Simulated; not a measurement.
# Sn_Zn (+2) in a 72-atom cell of ZnO (P6_3mc)

Wanted: the geometry of Sn_Zn at charge +2 in ZnO (P6_3mc), and the states that it brings. We take a cell of 72 host atoms with 1 Zn taken out and 1 Sn put in.

Calculated with an electronic-structure code; plane-wave PAW DFT, r2SCAN; relaxation and single points of a defect supercell at fixed charge in a uniform background.

## (1) The starting structure

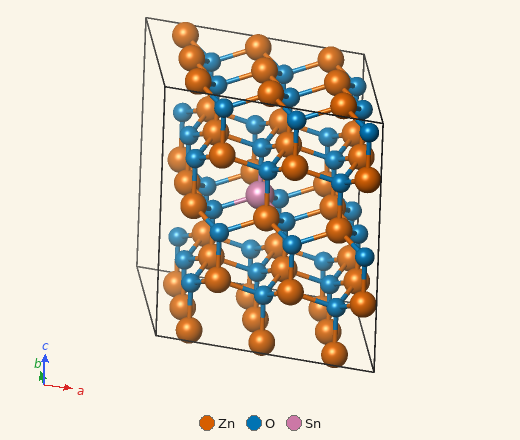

Start, viewed slightly off an axis; zinc orange, oxygen blue, tin pink. Some periodic images of atoms are drawn too.

The cell holds 72 atoms: 35 Zn, 36 O and 1 Sn. Cell: a = 9.705 Å, b = 9.705 Å, c = 10.424 Å, α = 90.0°, β = 90.0°, γ = 120.0°. It derives from ZnO (space group P6_3mc). Nearest the centre at fractional (0.444, 0.556, 0.500): Sn38 at 0.00 Å, O11 at 1.97 Å, O43 at 1.97 Å, O35 at 1.97 Å, O40 at 1.98 Å, Zn9 at 3.21 Å, Zn41 at 3.21 Å, Zn13 at 3.21 Å. The cell carries charge +2.

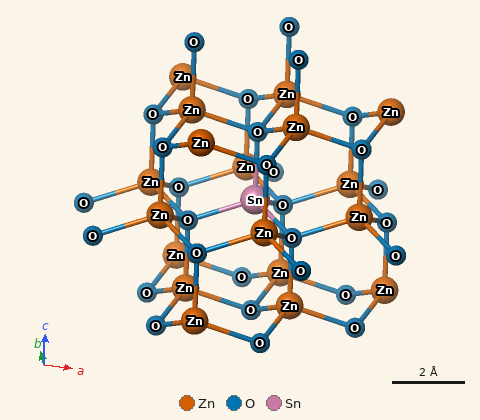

The atoms within 5 Å of the centre.

The host's dielectric constants go in as inputs: (5.30, 5.30, 5.34) for the electrons alone, (10.07, 10.07, 10.93) with the ions, from a response run on this crystal (DFPT, PBEsol) at that run's own cell.

The cell's shortest repeat is 9.7 Å.

## (2) Relaxing the atoms, r2SCAN

Random displacements of about 0.05 Å break the site symmetry at the start, so that the relaxation can reach a distorted minimum if there is one. Forces are taken at one point at (¼, ¼, ¼). The cell holds 2 electrons fewer than the neutral one, with a uniform background that keeps it neutral on the whole.

Input file qp2.relax/input.yaml:

```yaml
crystal:
  lattice:
    - [9.70468648, 0.0, 0.0]
    - [-4.85234324, 8.40450503, 0.0]
    - [0.0, 0.0, 10.424417]
  atoms:
    - { symbol: Zn, position: [0.22222222, 0.11111111, 0.25020876] }
    - { symbol: Zn, position: [0.11111111, 0.22222222, 0.00020876] }
    - { symbol: O, position: [0.22222222, 0.11111111, 0.43994624] }
    - { symbol: O, position: [0.11111111, 0.22222222, 0.18994624] }
    - { symbol: Zn, position: [0.22222222, 0.11111111, 0.75020876] }
    - { symbol: Zn, position: [0.11111111, 0.22222222, 0.50020876] }
    - { symbol: O, position: [0.22222222, 0.11111111, 0.93994624] }
    - { symbol: O, position: [0.11111111, 0.22222222, 0.68994624] }
    - { symbol: Zn, position: [0.22222222, 0.44444444, 0.25020876] }
    - { symbol: Zn, position: [0.11111111, 0.55555556, 0.00020876] }
    - { symbol: O, position: [0.22222222, 0.44444444, 0.43994624] }
    - { symbol: O, position: [0.11111111, 0.55555556, 0.18994624] }
    - { symbol: Zn, position: [0.22222222, 0.44444444, 0.75020876] }
    - { symbol: Zn, position: [0.11111111, 0.55555556, 0.50020876] }
    - { symbol: O, position: [0.22222222, 0.44444444, 0.93994624] }
    - { symbol: O, position: [0.11111111, 0.55555556, 0.68994624] }
    - { symbol: Zn, position: [0.22222222, 0.77777778, 0.25020876] }
    - { symbol: Zn, position: [0.11111111, 0.88888889, 0.00020876] }
    - { symbol: O, position: [0.22222222, 0.77777778, 0.43994624] }
    - { symbol: O, position: [0.11111111, 0.88888889, 0.18994624] }
    - { symbol: Zn, position: [0.22222222, 0.77777778, 0.75020876] }
    - { symbol: Zn, position: [0.11111111, 0.88888889, 0.50020876] }
    - { symbol: O, position: [0.22222222, 0.77777778, 0.93994624] }
    - { symbol: O, position: [0.11111111, 0.88888889, 0.68994624] }
    - { symbol: Zn, position: [0.55555556, 0.11111111, 0.25020876] }
    - { symbol: Zn, position: [0.44444444, 0.22222222, 0.00020876] }
    - { symbol: O, position: [0.55555556, 0.11111111, 0.43994624] }
    - { symbol: O, position: [0.44444444, 0.22222222, 0.18994624] }
    - { symbol: Zn, position: [0.55555556, 0.11111111, 0.75020876] }
    - { symbol: Zn, position: [0.44444444, 0.22222222, 0.50020876] }
    - { symbol: O, position: [0.55555556, 0.11111111, 0.93994624] }
    - { symbol: O, position: [0.44444444, 0.22222222, 0.68994624] }
    - { symbol: Zn, position: [0.55555556, 0.44444444, 0.25020876] }
    - { symbol: Zn, position: [0.44444444, 0.55555556, 0.00020876] }
    - { symbol: O, position: [0.55555556, 0.44444444, 0.43994624] }
    - { symbol: O, position: [0.44444444, 0.55555556, 0.18994624] }
    - { symbol: Zn, position: [0.55555556, 0.44444444, 0.75020876] }
    - { symbol: Sn, position: [0.44444444, 0.55555556, 0.50020876] }
    - { symbol: O, position: [0.55555556, 0.44444444, 0.93994624] }
    - { symbol: O, position: [0.44444444, 0.55555556, 0.68994624] }
    - { symbol: Zn, position: [0.55555556, 0.77777778, 0.25020876] }
    - { symbol: Zn, position: [0.44444444, 0.88888889, 0.00020876] }
    - { symbol: O, position: [0.55555556, 0.77777778, 0.43994624] }
    - { symbol: O, position: [0.44444444, 0.88888889, 0.18994624] }
    - { symbol: Zn, position: [0.55555556, 0.77777778, 0.75020876] }
    - { symbol: Zn, position: [0.44444444, 0.88888889, 0.50020876] }
    - { symbol: O, position: [0.55555556, 0.77777778, 0.93994624] }
    - { symbol: O, position: [0.44444444, 0.88888889, 0.68994624] }
    - { symbol: Zn, position: [0.88888889, 0.11111111, 0.25020876] }
    - { symbol: Zn, position: [0.77777778, 0.22222222, 0.00020876] }
    - { symbol: O, position: [0.88888889, 0.11111111, 0.43994624] }
    - { symbol: O, position: [0.77777778, 0.22222222, 0.18994624] }
    - { symbol: Zn, position: [0.88888889, 0.11111111, 0.75020876] }
    - { symbol: Zn, position: [0.77777778, 0.22222222, 0.50020876] }
    - { symbol: O, position: [0.88888889, 0.11111111, 0.93994624] }
    - { symbol: O, position: [0.77777778, 0.22222222, 0.68994624] }
    - { symbol: Zn, position: [0.88888889, 0.44444444, 0.25020876] }
    - { symbol: Zn, position: [0.77777778, 0.55555556, 0.00020876] }
    - { symbol: O, position: [0.88888889, 0.44444444, 0.43994624] }
    - { symbol: O, position: [0.77777778, 0.55555556, 0.18994624] }
    - { symbol: Zn, position: [0.88888889, 0.44444444, 0.75020876] }
    - { symbol: Zn, position: [0.77777778, 0.55555556, 0.50020876] }
    - { symbol: O, position: [0.88888889, 0.44444444, 0.93994624] }
    - { symbol: O, position: [0.77777778, 0.55555556, 0.68994624] }
    - { symbol: Zn, position: [0.88888889, 0.77777778, 0.25020876] }
    - { symbol: Zn, position: [0.77777778, 0.88888889, 0.00020876] }
    - { symbol: O, position: [0.88888889, 0.77777778, 0.43994624] }
    - { symbol: O, position: [0.77777778, 0.88888889, 0.18994624] }
    - { symbol: Zn, position: [0.88888889, 0.77777778, 0.75020876] }
    - { symbol: Zn, position: [0.77777778, 0.88888889, 0.50020876] }
    - { symbol: O, position: [0.88888889, 0.77777778, 0.93994624] }
    - { symbol: O, position: [0.77777778, 0.88888889, 0.68994624] }
  host:
    repeats: [3, 3, 2]
    atoms:
      - { symbol: Zn, position: [0.66666667, 0.33333333, 0.50041752] }
      - { symbol: Zn, position: [0.33333333, 0.66666667, 0.00041752] }
      - { symbol: O, position: [0.66666667, 0.33333333, 0.87989248] }
      - { symbol: O, position: [0.33333333, 0.66666667, 0.37989248] }
total_charge: 2
basis:
  ecutwfc: 500
  xc_grid: 2
hamiltonian:
  xc: r2scan
  pseudopotentials: { kind: paw, paw: { folder: soft_1 } }
kpoints:
  mp_grid: { grid: [1, 1, 1], shift: [0.25, 0.25, 0.25] }
scf:
  occupations: { method: fixed }
  max_iter: 100
output:
  forces: true
  charged_corrections:
    epsilon: [5.3, 5.3, 5.34]
    static_epsilon: [10.07, 10.07, 10.93]
    defect_position: [0.444444, 0.555556, 0.500209]
relax:
  f_tol: 0.02
  max_steps: 80
  random_displacement: { amplitude: 0.05, seed: 1755 }
checkpoint:
  write: "../qp2.relax.run"
  compress: false
  write_wavefunctions: true
  write_every: 100000
```

Started as:

```bash
$ dft run input.yaml --threads 4 --pin off --max-ram 15073MiB --backend cpu --events-out ev --progress --plain --runs-dir out
```

Numbers of over 12 decimals in the logs are rounded to 6 here.

The program printed:

```text
[... repeated set-up lines and file paths are left out, and long positions are rounded to six places ...]
Engine: dft, aarch64-unknown-linux-gnu
Pseudopotentials: kind: paw
Pseudopotential: Zn, paw, valence charge 12, recommended cutoff 500 eV (meta_gga), soft_1/Zn.paw
Pseudopotential: O, paw, valence charge 6, recommended cutoff 500 eV (meta_gga), soft_1/O.paw
Pseudopotential: Sn, paw, valence charge 14, recommended cutoff 500 eV (meta_gga), soft_1/Sn.paw
Functional definition: r2SCAN
  parameter k0 = 0.174
  parameter k1 = 0.065
  parameter a1 = 4.9479
  exchange = r2scan_x(k0 = k0, k1 = k1, a1 = a1)
  correlation = r2scan_c
Crystal: 72 atoms, lattice volume = 850.248 Å³
Basis set: ecut = 500 eV, 21561 PW (Γ), exchange–correlation on 144×144×160 points (8 copies of the dense FFT grid, shifted against one another)
Bands: 396, of which v1, the nominal top of the filled ones, is band 324 counted from 1 (323 counted from 0)
Symmetry: 1 space group operations
k-points: 1
Non-local potential: Zn, projectors of the file, l = 0: 2, l = 1: 2, l = 2: 3, l = 3: 1
Non-local potential: O, projectors of the file, l = 0: 2, l = 1: 2, l = 2: 1
Non-local potential: Sn, projectors of the file, l = 0: 2, l = 1: 2, l = 2: 2, l = 3: 1
PAW form: soft (Blöchl's): semilocal exchange-correlation on the pseudo side does not see the compensation charge
PAW frozen core: Zn, regenerated for the run's functional (the file was generated under x = pbe(κ = 0.804, μ = 0.219515), c = pbe(β = 0.066725))
PAW frozen core: O, regenerated for the run's functional (the file was generated under x = pbe(κ = 0.804, μ = 0.219515), c = pbe(β = 0.066725))
PAW frozen core: Sn, regenerated for the run's functional (the file was generated under x = pbe(κ = 0.804, μ = 0.219515), c = pbe(β = 0.066725))
PAW one-centre angular grid: Zn, 590 points (default); XC on 160 Gauss nodes
PAW one-centre angular grid: O, 302 points (default); XC on 160 Gauss nodes
PAW one-centre angular grid: Sn, 590 points (default); XC on 160 Gauss nodes
Initial density: superposition of atomic densities (chi_scale 0.1, normalization cell, long waves kept (reshape's long-wave potential 0.11 eV rms))
Initial wavefunctions: pseudopotential atomic-orbital guess
Functional: x = r2scan, c = r2scan; τ floored in thin density (d = 2e-4 eV/Å³)
SCF iter   1: F=—  HF=-142971.203169 eV  |F-HF|=—  |Δ(HF+E_count)|=         —  Δρ=1.37e-1  dr2=8.86e1  dr2_τ=1.67e0  ethr=3.10e-3  ⟨swp⟩=4.0  Hψ=1440  notcnv=0  defer=69
preconditioner: auto → Resta (q_TF=auto, 2.608 Å⁻¹)  ε∞=5.5  [insulator: Δε(μ)=3.230 eV  Ē_g=15.248 eV  n_scr=242 (ndim 8)  ℏωp=32.4 eV  f_vac=0.000  ε∞_Penn≈5.5]
SCF iter   2: F=—  HF=-142946.898712 eV  |F-HF|=—  |Δ(HF+E_count)|=    2.43e1  Δρ=3.29e-2  dr2=9.29e0  dr2_τ=3.50e-1  ethr=3.10e-3  ⟨swp⟩=3.0  Hψ=721  notcnv=0  defer=70
SCF iter   3: F=—  HF=-142945.321175 eV  |F-HF|=—  |Δ(HF+E_count)|=    1.58e0  Δρ=2.23e-2  dr2=4.02e0  dr2_τ=7.36e-2  ethr=1.43e-3  ⟨swp⟩=2.0  Hψ=713  notcnv=0  defer=70
SCF iter   4: F=—  HF=-142945.236410 eV  |F-HF|=—  |Δ(HF+E_count)|=   8.48e-2  Δρ=9.73e-3  dr2=4.16e-1  dr2_τ=1.21e-2  ethr=6.21e-4  ⟨swp⟩=3.0  Hψ=615  notcnv=0  defer=70
SCF iter   5: F=—  HF=-142945.503571 eV  |F-HF|=—  |Δ(HF+E_count)|=   2.67e-1  Δρ=3.82e-3  dr2=1.01e-1  dr2_τ=4.24e-3  ethr=6.42e-5  ⟨swp⟩=3.0  Hψ=718  notcnv=0  defer=70
SCF iter   6: F=—  HF=-142945.478047 eV  |F-HF|=—  |Δ(HF+E_count)|=   2.55e-2  Δρ=1.72e-3  dr2=1.39e-2  dr2_τ=2.69e-4  ethr=1.55e-5  ⟨swp⟩=3.0  Hψ=655  notcnv=0  defer=70
SCF iter   7: F=—  HF=-142945.480045 eV  |F-HF|=—  |Δ(HF+E_count)|=   2.00e-3  Δρ=4.50e-4  dr2=1.13e-3  dr2_τ=2.75e-5  ethr=2.14e-6  ⟨swp⟩=2.0  Hψ=612  notcnv=0  defer=70
SCF iter   8: F=—  HF=-142945.480822 eV  |F-HF|=—  |Δ(HF+E_count)|=   7.76e-4  Δρ=3.50e-4  dr2=5.43e-4  dr2_τ=2.66e-5  ethr=1.74e-7  ⟨swp⟩=2.0  Hψ=652  notcnv=0  defer=70
SCF iter   9: F=—  HF=-142945.480527 eV  |F-HF|=—  |Δ(HF+E_count)|=   2.95e-4  Δρ=5.77e-5  dr2=2.48e-5  dr2_τ=1.16e-6  ethr=8.38e-8  ⟨swp⟩=2.0  Hψ=611  notcnv=0  defer=70
SCF iter  10: F=-142945.480526 eV  HF=-142945.480532 eV  |F-HF|=6.41e-6  |Δ(HF+E_count)|=   5.32e-6  Δρ=3.61e-5  dr2=8.78e-6  dr2_τ=9.19e-7  ethr=1.54e-9  ⟨swp⟩=4.0  Hψ=1366  notcnv=0
SCF 1 converged in 10 iterations: F = -142945.480526 eV  dr2 = 8.78e-6
  greatest PAW one-centre occupation: 0.993 electrons in one spin orbital (limit 2), on the Sn atom at site 37 (counted from 0), in its partial waves of l = 2
relax step   1: F+E_penalty+E_count = -142945.48052604 eV  Δ(F+E_penalty+E_count) = +0.000e0 eV  max|allowed force component| = 2.076e0 eV/Å  Δτ_max = 0.0000 Å  (10 SCF iters, dr2 threshold 1.00e-5 eV, accepted)
[... the SCF cycles and remarks between the steps are left out from here to the last step ...]
relax step   2: F+E_penalty+E_count = -142946.58723980 eV  Δ(F+E_penalty+E_count) = -1.107e0 eV  max|allowed force component| = 8.816e-1 eV/Å  Δτ_max = 0.0772 Å  (6 SCF iters, dr2 threshold 1.00e-4 eV, accepted)
relax step   3: F+E_penalty+E_count = -142947.10279145 eV  Δ(F+E_penalty+E_count) = -5.156e-1 eV  max|allowed force component| = 5.587e-1 eV/Å  Δτ_max = 0.0976 Å  (7 SCF iters, dr2 threshold 4.86e-5 eV, accepted)
relax step   4: F+E_penalty+E_count = -142947.16666343 eV  Δ(F+E_penalty+E_count) = -6.387e-2 eV  max|allowed force component| = 7.652e-2 eV/Å  Δτ_max = 0.0343 Å  (6 SCF iters, dr2 threshold 5.63e-5 eV, accepted)
SCF iter   1: F=—  HF=-142947.165685 eV  |F-HF|=—  |Δ(HF+E_count)|=         —  Δρ=5.85e-4  dr2=1.33e-3  dr2_τ=9.90e-3  ethr=4.10e-6  ⟨swp⟩=5.0  Hψ=897  notcnv=0  defer=70
SCF iter   2: F=—  HF=-142947.167251 eV  |F-HF|=—  |Δ(HF+E_count)|=   1.57e-3  Δρ=2.96e-4  dr2=3.07e-4  dr2_τ=2.32e-5  ethr=2.06e-7  ⟨swp⟩=3.0  Hψ=759  notcnv=0  defer=70
SCF iter   3: F=—  HF=-142947.167298 eV  |F-HF|=—  |Δ(HF+E_count)|=   4.69e-5  Δρ=1.08e-4  dr2=7.05e-5  dr2_τ=9.03e-6  ethr=4.74e-8  ⟨swp⟩=2.0  Hψ=624  notcnv=0  defer=68
SCF iter   4: F=—  HF=-142947.168003 eV  |F-HF|=—  |Δ(HF+E_count)|=   7.05e-4  Δρ=3.58e-5  dr2=1.09e-5  dr2_τ=8.03e-7  ethr=1.09e-8  ⟨swp⟩=2.0  Hψ=648  notcnv=0  defer=68
SCF iter   5: F=—  HF=-142947.168006 eV  |F-HF|=—  |Δ(HF+E_count)|=   2.44e-6  Δρ=1.43e-5  dr2=1.89e-6  dr2_τ=7.31e-8  ethr=1.69e-9  ⟨swp⟩=2.0  Hψ=646  notcnv=0  defer=68
SCF iter   6: F=—  HF=-142947.168006 eV  |F-HF|=—  |Δ(HF+E_count)|=   1.19e-7  Δρ=7.76e-6  dr2=4.50e-7  dr2_τ=1.19e-8  ethr=2.91e-10  ⟨swp⟩=2.0  Hψ=652  notcnv=0  defer=68
SCF iter   7: F=-142947.168006 eV  HF=-142947.168006 eV  |F-HF|=2.00e-8  |Δ(HF+E_count)|=   7.56e-8  Δρ=3.04e-6  dr2=7.74e-8  dr2_τ=2.24e-9  ethr=1.54e-11  ⟨swp⟩=3.0  Hψ=1371  notcnv=0
SCF 5 converged in 7 iterations: F = -142947.168006 eV  dr2 = 7.74e-8
relax step   5: F+E_penalty+E_count = -142947.16800560 eV  Δ(F+E_penalty+E_count) = -1.342e-3 eV  max|allowed force component| = 1.676e-2 eV/Å  Δτ_max = 0.0118 Å  (7 SCF iters, accepted)
NSCF: frozen V_eff on 1 k-points
the band table was solved once a step of the walk had ended and its energy, with any forces and stress, was formed, with the checks that follow a solve (1543 applications of the Hamiltonian). They found nothing against the state; [...]
iter 1 solved again at ethr=1.19e-11 eV; its pass at ethr=3.10e-3 eV (dr2=7.71e-8 eV) is discarded
SCF iter   1: F=—  HF=-142947.168006 eV  |F-HF|=—  |Δ(HF+E_count)|=         —  Δρ=3.04e-6  dr2=7.73e-8  dr2_τ=2.25e-9  ethr=1.19e-11  ⟨swp⟩=1.0  Hψ=1101  notcnv=0
SCF iter   2: F=-142947.168006 eV  HF=-142947.168006 eV  |F-HF|=6.93e-9  |Δ(HF+E_count)|=  1.16e-10  Δρ=1.81e-6  dr2=3.47e-8  dr2_τ=4.95e-10  ethr=1.19e-11  ⟨swp⟩=4.0  Hψ=1052  notcnv=0
SCF 6 converged in 2 iterations: F = -142947.168006 eV  dr2 = 3.47e-8
NSCF: frozen V_eff on 1 k-points
the band table was solved once a step of the walk had ended and its energy, with any forces and stress, was formed, with the checks that follow a solve (1124 applications of the Hamiltonian). They found nothing against the state; [...]
SCF converged after 2 iterations
Free energy (F): -142947.168006 eV
Harris-Foulkes:  -142947.168006 eV  (|F-HF|=6.93e-9)
Internal energy: -142947.168006 eV  (E = F + TS)
E sigma→0 (E₀):  -142947.168006 eV
Fermi energy:    6.981977 eV
--- Per-component energies (eV) ---
  E_band       = 811.914311
  E_kinetic    = 11342.031314
  E_local      = -78913.014532  (includes V_loc(G=0)·N_el)
  E_nonlocal   = 31112.069728
  E_hartree    = 29895.738881
  E_xc         = -5074.025825
  E_vxc        = -5495.971350  (∫ρ·V_xc dr)
  E_paw        = -77476.341012  (= ΣΔE_a)
  E_vpaw       = -17348.903265  (= ΣTr[D̂ρ^β])
  E_aug_tail   = 0.011669  (compensation charges beyond the density's cutoff)
  E_vtau       = 324.216286  (kinetic-family band-sum trace: ∫τ·v_τ [+ j·A + Jᵃ·Aᵃ] dr)
  E_ewald      = -53826.832079
  E_core_change = -6.806150  (= ΣΔE_core)
  E_smearing   = -0.000000  (= −TS)
  E_closure    = 0.000000  (closes the sum)
  E_deformation_potential = 28.745422  (in the stress; not in F)
  Σ components = -142947.168006   (vs F -142947.168006, Δ=0.00e0)
--- Forces (eV/Å), atoms counted from 1 ---
  atom   1  Zn    -0.00066240     0.00368960     0.00183273
  atom   2  Zn     0.00077773    -0.00143325    -0.00164930
  [... 6 atoms left out ...]
  atom   9  Zn    -0.01428286    -0.00601328    -0.00133814
  [... 1 atom left out ...]
  atom  11  O     -0.00044944    -0.00204253     0.00397789
  [... 1 atom left out ...]
  atom  13  Zn     0.00597317     0.00252311    -0.00324005
  [... 19 atoms left out ...]
  atom  33  Zn     0.01376893    -0.00716994    -0.00555134
  [... 1 atom left out ...]
  atom  35  O      0.00328755    -0.00221074     0.00496344
  [... 2 atoms left out ...]
  atom  38  Sn    -0.00375667     0.00156768    -0.00381012
  [... 1 atom left out ...]
  atom  40  O      0.00095313    -0.00000866    -0.00852032
  atom  41  Zn    -0.00008955     0.01599640    -0.00426018
  [... 1 atom left out ...]
  atom  43  O      0.00378118     0.00091068     0.00387305
  [... 1 atom left out ...]
  atom  45  Zn     0.00128616    -0.01109140    -0.00141515
  [... 27 atoms left out ...]
  max |Σ_I F_I| component: 1.51e-2 eV/Å
--- Charged-cell corrections in eV (Makov–Payne, q = +2.000 e, ε = [10.070, 10.070, 10.930]) ---
  F (periodic)     = -142947.168006  (uncorrected; the corrections below are reported, never added to it)
  E_corr1          = +0.837245  (monopole, q²α_M/2ε̄L, of the cell on which ε is isotropic)
  F Makov-Payne    = -142946.330761  (F + E_corr1; no measured alignment; for a localised charge, not one spread in a band: unchecked)
  no potential alignment in this run, which stands beside a crystal: run the host's input off dft write-host-input, and read the two finished runs by dft place-levels (neither reads a slab, a wire or a sheet, whose cell leaves a vacuum)
--- Band table (eV) ---
  k-point 0: bands = ["-15.4310", "-15.4279", "-15.4165", "-14.8222", [... 388 left out ...] "17.6224", "17.8203", "17.8845", "18.0402"]
--- Relaxed structure (5 steps of the walk, 5 accepted, 0 SCFs on fresh bases) ---
  F+E_penalty+E_count = -142947.16800560 eV   max|allowed force component| = 1.676e-2 eV/Å
  atoms:
    - { symbol: Zn, position: [0.221424, 0.108439, 0.248054] }
    - { symbol: Zn, position: [0.109433, 0.218805, -0.000802] }
    [... 6 atoms left out ...]
    - { symbol: Zn, position: [0.216647, 0.440473, 0.238660] }
    [... 1 atom left out ...]
    - { symbol: O, position: [0.220946, 0.443073, 0.438975] }
    [... 1 atom left out ...]
    - { symbol: Zn, position: [0.212656, 0.438482, 0.756875] }
    [... 19 atoms left out ...]
    - { symbol: Zn, position: [0.558192, 0.440640, 0.238889] }
    [... 1 atom left out ...]
    - { symbol: O, position: [0.555527, 0.443435, 0.439013] }
    [... 2 atoms left out ...]
    - { symbol: Sn, position: [0.443976, 0.554864, 0.497464] }
    [... 1 atom left out ...]
    - { symbol: O, position: [0.444285, 0.554602, 0.687723] }
    - { symbol: Zn, position: [0.558189, 0.782081, 0.238689] }
    [... 1 atom left out ...]
    - { symbol: O, position: [0.555774, 0.777899, 0.438997] }
    [... 1 atom left out ...]
    - { symbol: Zn, position: [0.560356, 0.786253, 0.756885] }
    [... 27 atoms left out ...]
```

Elapsed: 3.2 min, on 4 threads of Arm Neoverse V1, shared host; peak memory 2.9 GiB; 12 min of CPU time.

(Part 1 of 2 ends here.)

[Logs are printed without paths, hosts, clocks, repeated set-up lines and the standing remarks that a program may print on its own settings, such as how far it seeks lower states.]

[Hosts, paths, dates, database ids (printed as entryN), source tags and the programs' standing remarks are cut or masked in the printed files.]

[A defect's name tells the site on which it was built; relaxed atoms can leave that site.]

[For some hosts the program warned that the k-mesh of the response run may be too coarse for force constants and the static dielectric constant; such warnings are not shown here.]
